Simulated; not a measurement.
# Heat capacity of Re from its phonons

Re (space group Fm3̄m, No. 225), a = 3.880 Å. The phonons behind the curve were computed with PBEsol by density-functional perturbation theory on 4 × 4 × 4 wavevectors (a plane-wave cutoff of 420 eV and 20 × 20 × 20 k-points), at the computed lattice constants.

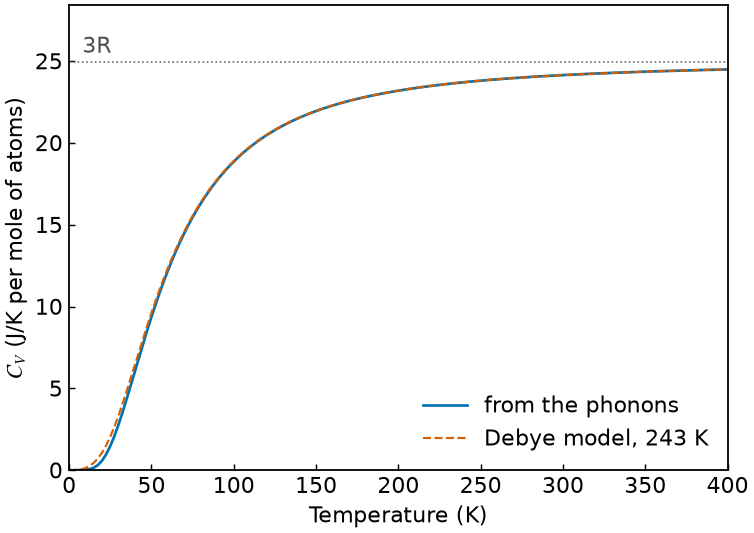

At 300 K the heat capacity is 24.1 J/K per mole of atoms, 97 % of the classical 3R = 24.9. Half of 3R is reached at 61 K and 90 % at 166 K. The highest phonon frequency is 179 cm⁻¹, which corresponds to 258 K: far below that temperature the stiffest modes are hardly excited. The dashed line is a Debye model with 243 K, taken from the second moment of the spectrum. It departs most near 25 K, where it is 0.6 J/K higher than the sum over the computed modes. All of this is harmonic, at constant volume.

Re normally takes another structure (P6₃/mmc).

The underlying crystal structure is not the ambient form of Re, or its cell was measured under non-ambient conditions.

The run (DFPT phonons, PBEsol, Re, 1 atom, k-mesh 20×20×20, cutoff 420 eV, q-mesh 4×4×4) took 2.2 min on 4 threads of Arm Neoverse V1, shared host.
